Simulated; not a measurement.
# A sum rule for Cs₂CdCl₄

Cs₂CdCl₄, tetragonal, space group I4/mmm (No. 139), a = 5.260 Å and c = 16.880 Å. The response was computed with PBEsol, from independent transitions between the bands, on a mesh of 6 × 6 × 6 k-points, with Gaussian lines of 0.17 eV full width. The field points along the optic axis.

By the Kramers–Kronig relation, ε₂ at all energies fixes ε₁ at zero, which with the ions held still is ε∞.

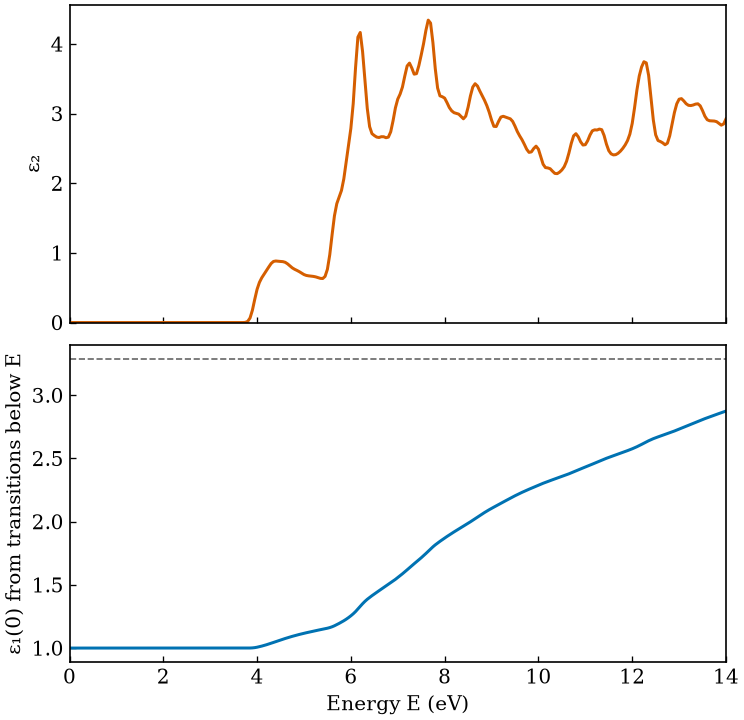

The lower curve adds up the transitions by ε₁(0) = 1 + (2/π) ∫ ε₂(E)/E dE, from zero to the energy on the axis. The dashed line marks where the run's own curve of ε₁ starts, 3.28. Half of what exceeds 1 is reached at 9.2 eV; transitions above 12 eV add 0.71. The integral ends at 2.88; the missing 0.41 belongs to transitions beyond the plot. Weighted with E instead of 1/E, the same integral counts electrons: up to 14 eV it comes to 26.3 electrons for each Cs₂CdCl₄.

Local fields, left out here, as a rule lower ε∞. Excitons are missing, so measured absorption is stronger near its onset. Since PBEsol tends to underestimate gaps, a measured ε∞ is probably lower.

Measured cost: 2.7 min on 4 threads of Intel Xeon at 2.50GHz (Skylake/Cascade Lake), shared host (SCF and optical response, PBEsol, Cs2CdCl4, 7 atoms, k-mesh 7×7×7, cutoff 420 eV, dense mesh 6×6×6).
